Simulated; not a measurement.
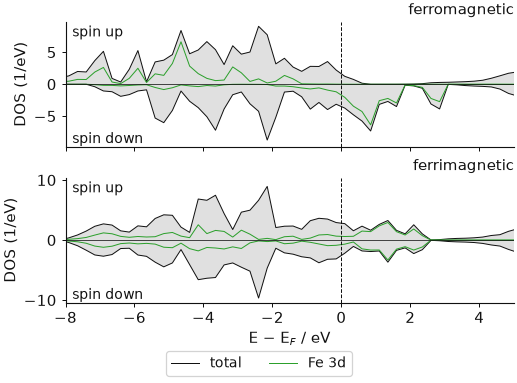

Spin-resolved densities of states of FeCuSO, space group P4/nmm, 8 atoms in the cell, in two magnetic states on the same cell (spin down negative; each from its own Fermi level). Level of theory: DFT with r2SCAN, PAW plane waves, spin-polarised, 6×6×3 k mesh, 500 eV cutoff.

### How does the magnetic order change the electronic structure?

Ferromagnetic: net moment 9.0 μB, local moments 9.1 μB in all, metal; ferrimagnetic: net moment 0.4 μB, local moments 7.9 μB in all, metal.

### Which of these states is lowest in energy?

The ferromagnetic one; the ferrimagnetic state lies 30 meV an atom higher. Other orders weren't compared here.

Timing: of two timed runs behind this (inputs of 8 atoms), the shorter needed 2.2 min of wall time and the longer 2.7 min, on one thread (processor not recorded). The program was a development build.
